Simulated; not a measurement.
**What a change does: single-point calculation on WS₅**

System: WS₅ (F-43m, 6 atoms in the cell).
Method of run A: DFT PBE, scalar-relativistic, plane waves, PAW, spin-polarised.

The structure was made by a generator, so it may or may not be a known phase. Text and figures count atoms from 1; the logs count them from 0 in places.

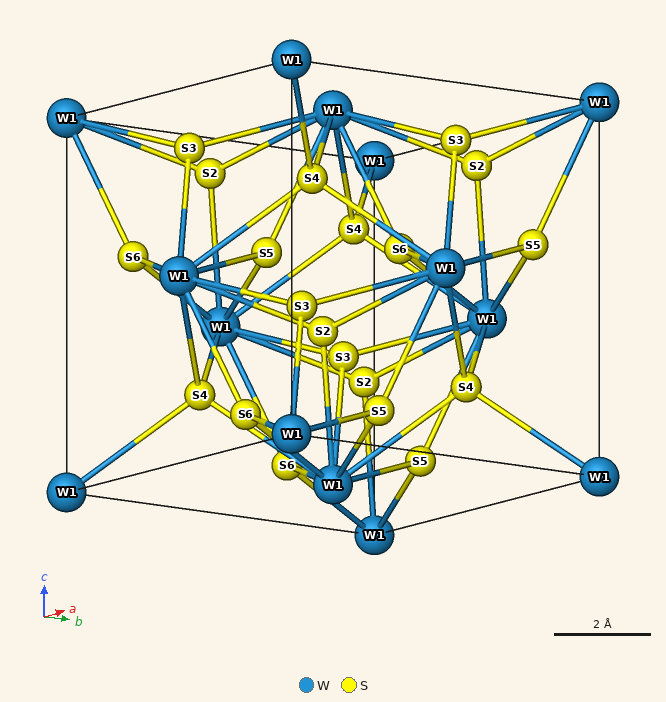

**Figure 1.** The input geometry (ball-and-stick view of the cell 4 times as large as that of the calculation, set on its symmetry axes, seen at an oblique angle; atoms are numbered from 1 in the order of the input). An atom can appear more than once, as a periodic image.

## Input file, run A
```yaml
crystal:
  lattice:
    - [0.0, 4.00725402, 4.00725402]
    - [4.00725402, 0.0, 4.00725402]
    - [4.00725402, 4.00725402, 0.0]
  atoms:
    - { symbol: W, position: [0.0, 0.0, 0.0] }
    - { symbol: S, position: [0.37521831, 0.87434506, 0.37521831] }
    - { symbol: S, position: [0.37521831, 0.37521831, 0.37521831] }
    - { symbol: S, position: [0.75, 0.75, 0.75] }
    - { symbol: S, position: [0.87434506, 0.37521831, 0.37521831] }
    - { symbol: S, position: [0.37521831, 0.37521831, 0.87434506] }
basis:
  ecutwfc: 420
kpoints:
  mp_grid: { grid: [4, 4, 4] }
hamiltonian:
  xc: pbe
scf:
  occupations: { method: gaussian, width: 0.1 }
  lower_state_search: "off"
output:
  forces: true
  stress: true
  eigenvalues: true
  populations: true
magnetization:
  spin_polarized: true
```

Command:
```bash
dft run input.yaml --threads 1 --pin off --max-ram 2560MiB --backend cpu --events-out ev --progress --plain --runs-dir out
```

Hardware: 1 thread of AMD EPYC (Zen 3), 24 GiB of memory available, shared host.

## Output, shortened to warnings, some set-up lines, iterations and results (run A)
```
Basis set: ecut = 420 eV, 2565 PW (Γ), exchange–correlation on 80×80×80 points (8 copies of the dense FFT grid, shifted against one another)
Symmetry: 24 space group operations
k-points: 8 of 64 (time reversal used)
Initial density: superposition of atomic densities (chi_scale 0.1, normalization cell, long waves kept (reshape's long-wave potential 0.00 eV rms))
[...]
SCF iter   1: F=—  HF=-14885.071148 eV  |F-HF|=—  |Δ(HF+E_count)|=         —  Δρ=3.11e-2 (↑3.11e-2 ↓3.11e-2)  dr2=1.62e1  dr2_m=0.00e0  M=0.000 μB ∫|m|=0.000 μB  β_m=0.30  …
SCF iter   2: F=—  HF=-14884.640859 eV  |F-HF|=—  |Δ(HF+E_count)|=   4.30e-1  Δρ=3.20e-2 (↑3.20e-2 ↓3.20e-2)  dr2=1.54e1  dr2_m=0.00e0  M=0.000 μB ∫|m|=0.000 μB  β_m=0.23  …
SCF iter   3: F=—  HF=-14884.093467 eV  |F-HF|=—  |Δ(HF+E_count)|=   5.47e-1  Δρ=9.68e-3 (↑9.68e-3 ↓9.68e-3)  dr2=1.29e0  dr2_m=0.00e0  M=0.000 μB ∫|m|=0.000 μB  β_m=0.22  …
SCF iter   4: F=—  HF=-14884.053180 eV  |F-HF|=—  |Δ(HF+E_count)|=   4.03e-2  Δρ=9.70e-3 (↑9.70e-3 ↓9.70e-3)  dr2=1.20e0  dr2_m=0.00e0  M=0.000 μB ∫|m|=0.000 μB  β_m=0.55  …
SCF iter   5: F=—  HF=-14876.809682 eV  |F-HF|=—  |Δ(HF+E_count)|=    7.24e0  Δρ=8.35e-2 (↑8.35e-2 ↓6.29e-2)  dr2=5.24e0  dr2_m=6.01e0  M=10.810 μB ∫|m|=10.815 μB  …
[... 18 lines ...]
SCF iter  24: F=—  HF=-14884.557387 eV  |F-HF|=—  |Δ(HF+E_count)|=   1.50e-5  Δρ=6.70e-5 (↑6.70e-5 ↓6.24e-5)  dr2=4.40e-5  dr2_m=1.92e-6  M=0.877 μB ∫|m|=5.703 μB  β_m=0.99  …
SCF iter  25: F=—  HF=-14884.557394 eV  |F-HF|=—  |Δ(HF+E_count)|=   6.59e-6  Δρ=1.44e-5 (↑1.44e-5 ↓6.31e-6)  dr2=8.63e-7  dr2_m=7.62e-8  M=0.875 μB ∫|m|=5.698 μB  β_m=0.87  …
SCF iter  26: F=-14884.557394 eV  HF=-14884.557394 eV  |F-HF|=3.40e-8  |Δ(HF+E_count)|=   2.44e-8  Δρ=2.31e-6 (↑2.31e-6 ↓2.15e-6)  dr2=4.53e-8  dr2_m=2.64e-9  M=0.875 μB …
SCF iter  27: F=-14884.557394 eV  HF=-14884.557394 eV  |F-HF|=4.71e-10  |Δ(HF+E_count)|=   5.16e-9  Δρ=6.07e-7 (↑5.30e-7 ↓6.07e-7)  dr2=5.55e-10  dr2_m=2.68e-10  M=0.875 μB …
SCF 1 converged in 27 iterations: F = -14884.557394 eV  dr2 = 5.55e-10
SCF converged after 27 iterations
an eigenvalue changed by more than its tolerance at an iteration that met the thresholds in force, so the SCF went on 1 time: the last check found none over its tolerance
Magnetization: 0.8749 μB (22.4374 up, 21.5626 down)
Absolute magnetization: 5.6949 μB (∫|ρ↑−ρ↓|, with the PAW one-centre terms)
Spin contamination: 1.9607 ħ² per cell (⟨S²⟩ above its minimum at these occupations)
Per-site moments (μB) at R_I (Å): [(2.865360742173544, 1.3708069610704774), (-0.3066394318497834, 1.1668006700900078), (-0.3066394318497834, 1.1668006700900078), (-0.9708293524221365, 1.3703717370037287), (-0.3066394318497836, 1.1668006700900078), (-0.30663943184978365, 1.1668006700900078)]
Free energy (F): -14884.557394 eV
Harris-Foulkes:  -14884.557394 eV  (|F-HF|=4.71e-10)
Internal energy: -14884.530251 eV  (E = F + TS)
E sigma→0 (E₀):  -14884.543822 eV
Entropy (-TS):   -0.027143 eV (-4.524 meV/atom)
Fermi energy:    7.137406 eV
--- Per-component energies (eV) ---
  E_band       = -257.195489
  E_kinetic    = 950.216560
  E_local      = -1588.744464  (includes V_loc(G=0)·N_el)
  E_nonlocal   = 150.741618
  E_hartree    = 517.172600
  E_xc         = -735.138395
  E_vxc        = -653.160566  (∫ρ·V_xc dr)
  E_paw        = -11563.701484  (= ΣΔE_a)
  E_vpaw       = -150.593699  (= ΣTr[D̂ρ^β])
  E_aug_tail   = -0.000052  (compensation charges beyond the density's cutoff)
  E_ewald      = -2615.076633
  E_smearing   = -0.027143  (= −TS)
  E_closure    = 0.000000  (closes the sum)
  Σ components = -14884.557394   (vs F -14884.557394, Δ=0.00e0)
--- Forces (eV/Å), atoms counted from 1 ---
  atom   1  W     -0.00000000    -0.00000000     0.00000000
  atom   2  S      0.10445114    -0.10445114     0.10445114
  atom   3  S     -0.10445114    -0.10445114    -0.10445114
  atom   4  S     -0.00000000     0.00000000     0.00000000
  atom   5  S     -0.10445114     0.10445114     0.10445114
  atom   6  S      0.10445114     0.10445114    -0.10445114
  max |Σ_I F_I| component: 1.11e-16 eV/Å
--- Stress (GPa, compression-positive) ---
      -12.361578      -0.000000       0.000000
       -0.000000     -12.361578      -0.000000
        0.000000      -0.000000     -12.361578
  P = ⅓ Tr σ = -12.3616 GPa (-123.616 kbar)
--- Löwdin populations: 6 sites ---
  site symbol       q [e]    m [muB]
     0      W     13.1480     3.3445
     1      S      6.0619    -0.3533
     2      S      6.0619    -0.3533
     3      S      6.2894    -1.0847
     4      S      6.0619    -0.3533
     5      S      6.0619    -0.3533
  spilling = 0.007158 (of n_electrons = 44.000000)
```

For run B the input was changed thus:
```diff
-  populations: true
-magnetization:
-  spin_polarized: true
```

Predict how the results change.

With the same functional and potentials, run B lies 91.1 meV per atom higher. The pressure goes from −12.36 to −15.94 GPa. The largest force goes from 0.181 to 0.140 eV/Å. The SCF takes 7 iterations against 27. On the same kind of shared host run B took about 0.21 times as long. The two runs start from different initial densities, which also moves the count.

## Output, shortened to warnings, some set-up lines, iterations and results (run B)
```
Basis set: ecut = 420 eV, 2565 PW (Γ), exchange–correlation on 80×80×80 points (8 copies of the dense FFT grid, shifted against one another)
Symmetry: 24 space group operations
k-points: 8 of 64 (time reversal used)
Initial density: superposition of atomic densities (neutral atoms: chi_scale 0, normalization atom), corrected by the library's trained network
[...]
SCF iter   1: F=—  HF=-14884.045539 eV  |F-HF|=—  |Δ(HF+E_count)|=         —  Δρ=1.47e-2  dr2=8.96e-1  ethr=1.77e-3  ⟨swp⟩=5.2  Hψ=971  notcnv=0
SCF iter   2: F=—  HF=-14884.016561 eV  |F-HF|=—  |Δ(HF+E_count)|=   2.90e-2  Δρ=6.94e-3  dr2=1.98e-1  ethr=1.77e-3  ⟨swp⟩=1.0  Hψ=288  notcnv=0
SCF iter   3: F=—  HF=-14884.010264 eV  |F-HF|=—  |Δ(HF+E_count)|=   6.30e-3  Δρ=5.93e-4  dr2=4.10e-4  ethr=4.49e-4  ⟨swp⟩=1.1  Hψ=223  notcnv=0
SCF iter   4: F=—  HF=-14884.010716 eV  |F-HF|=—  |Δ(HF+E_count)|=   4.52e-4  Δρ=3.58e-4  dr2=4.88e-4  ethr=9.31e-7  ⟨swp⟩=2.1  Hψ=326  notcnv=0
SCF iter   5: F=—  HF=-14884.010706 eV  |F-HF|=—  |Δ(HF+E_count)|=   1.03e-5  Δρ=5.26e-5  dr2=1.22e-5  ethr=9.31e-7  ⟨swp⟩=1.1  Hψ=223  notcnv=0
SCF iter   6: F=—  HF=-14884.010693 eV  |F-HF|=—  |Δ(HF+E_count)|=   1.27e-5  Δρ=6.25e-6  dr2=6.34e-8  ethr=2.27e-10  ⟨swp⟩=4.8  Hψ=941  notcnv=0
SCF iter   7: F=-14884.010693 eV  HF=-14884.010693 eV  |F-HF|=9.67e-9  |Δ(HF+E_count)|=   1.07e-8  Δρ=2.21e-6  dr2=1.36e-8  ethr=1.44e-10  ⟨swp⟩=2.0  Hψ=702  notcnv=0
SCF 1 converged in 7 iterations: F = -14884.010693 eV  dr2 = 1.36e-8
SCF converged after 7 iterations
Free energy (F): -14884.010693 eV
Harris-Foulkes:  -14884.010693 eV  (|F-HF|=9.67e-9)
Internal energy: -14883.957242 eV  (E = F + TS)
E sigma→0 (E₀):  -14883.983968 eV
Entropy (-TS):   -0.053451 eV (-8.908 meV/atom)
Fermi energy:    7.111026 eV
--- Per-component energies (eV) ---
  E_band       = -261.767882
  E_kinetic    = 943.917523
  E_local      = -1578.431252  (includes V_loc(G=0)·N_el)
  E_nonlocal   = 149.807532
  E_hartree    = 510.769015
  E_xc         = -732.073860
  E_vxc        = -649.068351  (∫ρ·V_xc dr)
  E_paw        = -11562.869516  (= ΣΔE_a)
  E_vpaw       = -149.533975  (= ΣTr[D̂ρ^β])
  E_aug_tail   = -0.000051  (compensation charges beyond the density's cutoff)
  E_ewald      = -2615.076633
  E_smearing   = -0.053451  (= −TS)
  E_closure    = 0.000000  (closes the sum)
  Σ components = -14884.010693   (vs F -14884.010693, Δ=0.00e0)
--- Forces (eV/Å), atoms counted from 1 ---
  atom   1  W     -0.00000000    -0.00000000     0.00000000
  atom   2  S      0.08098498    -0.08098498     0.08098498
  atom   3  S     -0.08098498    -0.08098498    -0.08098498
  atom   4  S     -0.00000000     0.00000000    -0.00000000
  atom   5  S     -0.08098498     0.08098498     0.08098498
  atom   6  S      0.08098498     0.08098498    -0.08098498
  max |Σ_I F_I| component: 8.33e-17 eV/Å
--- Stress (GPa, compression-positive) ---
      -15.936682       0.000000       0.000000
        0.000000     -15.936682      -0.000000
        0.000000      -0.000000     -15.936682
  P = ⅓ Tr σ = -15.9367 GPa (-159.367 kbar)
```

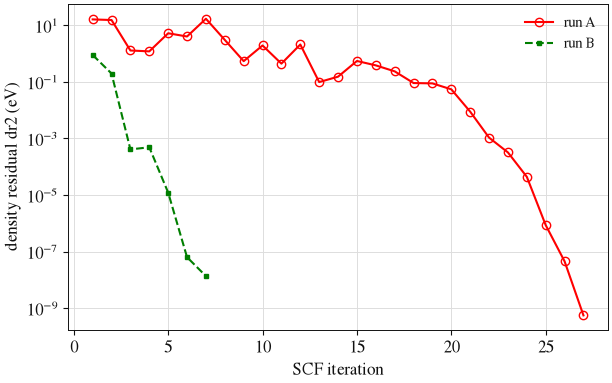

**Figure 2.** Convergence of the two runs: density residual dr2 against the SCF iteration. Run A takes 27 iterations in all, and run B takes 7.

## The two runs side by side

| quantity | run A | run B |
| --- | --- | --- |
| outcome | converged | converged |
| free energy per atom (eV) | −2480.7596 | −2480.6684 |
| energy per atom, smearing taken to zero (eV) | −2480.7573 | −2480.6640 |
| gap on the mesh (eV) | 0.00 | 0.00 |
| net moment of the cell (μB) | 0.87 | – |
| absolute moment of the cell (μB) | 5.69 | – |
| pressure (GPa) | −12.36 | −15.94 |
| largest force (eV/Å) | 0.181 | 0.140 |
| SCF iterations | 27 | 7 |
| irreducible k-points | 8 | 8 |
| plane waves at Γ | 2565 | 2565 |
| wall time (shared host) | 11 s | 2.2 s |

For both runs: Spin–orbit coupling is left out, which matters for W. For run A: Warnings: spin is on but no starting moments are given. The cell is under a tension of 12.4 GPa at this level, so it is not at its equilibrium volume. For run B: The cell is under a tension of 15.9 GPa at this level, so it is not at its equilibrium volume.
